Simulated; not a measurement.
# Relaxation around Hf on the Zn site in ZnO

Hf on the Zn site in ZnO, a crystal with space group P6₃mc: neutral, in a supercell of 72 atoms whose total spin moment was set to 2 μB. The atoms were relaxed with r²SCAN.

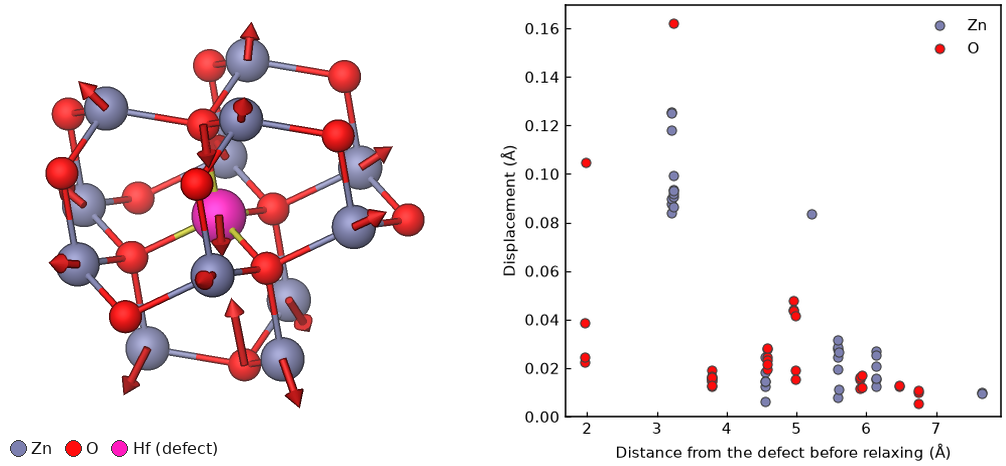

Left: the surroundings of the defect before relaxing, with arrows 9 times as long as the displacements. Right: how far each other atom moves.

The nearest neighbours of the Hf atom are four O. Their distance from it stays at 1.97 Å. The largest displacement of another atom is 0.16 Å; beyond 4.9 Å, half the shortest distance between a defect and its periodic image, no atom moves by more than 0.09 Å.

Run time: 7.6 min on 4 threads of Arm Neoverse V2, shared host (relaxation of atoms, r2SCAN, spin-polarised, HfZn35O36, 72 atoms, k-mesh 1×1×1, cutoff 500 eV).
